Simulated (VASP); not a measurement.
# P: the K edge with and without a core hole

P, trigonal, space group R3̄m (No. 166); a = 3.451 Å and c = 9.389 Å. The absorbing P atom has three P at 2.29 Å as nearest neighbours. VASP computed the K edge with LDA in a repeated cell of 12 atoms, once without a core hole and once with a core hole whose electron stays in the empty bands. Lines are broadened by 1 eV, and all curves have the same mean over the range drawn.

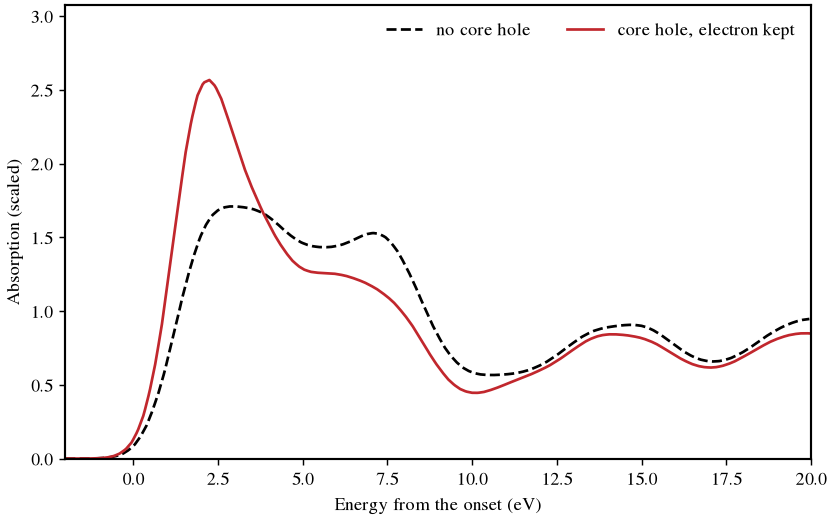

With the hole the first 5 eV of the scaled curve hold 29 % more weight than without it. A strong maximum goes from 2.9 to 2.2 eV after the onset and grows to 1.5 times its height. The absolute energies of the program's axis mean little, so each curve starts at its own onset, where it first reaches 5 % of its greatest height. The holes repeat every 6.0 Å, close enough that they may act on each other. The run says nothing on whether this crystal structure is the stable one.

The underlying crystal structure is not the ambient form of P, or its cell was measured under non-ambient conditions.

Run times and hardware (VASP, LDA, P, 12 atoms, k-mesh 4×4×4, cutoff 400 eV), all on 8 MPI ranks of Intel Xeon 6975P-C (Granite Rapids), shared host:

| run | wall time |
| --- | --- |
| SCF and core-level spectrum, with a core hole | 40 s |
| SCF and core-level spectrum | 29 s |
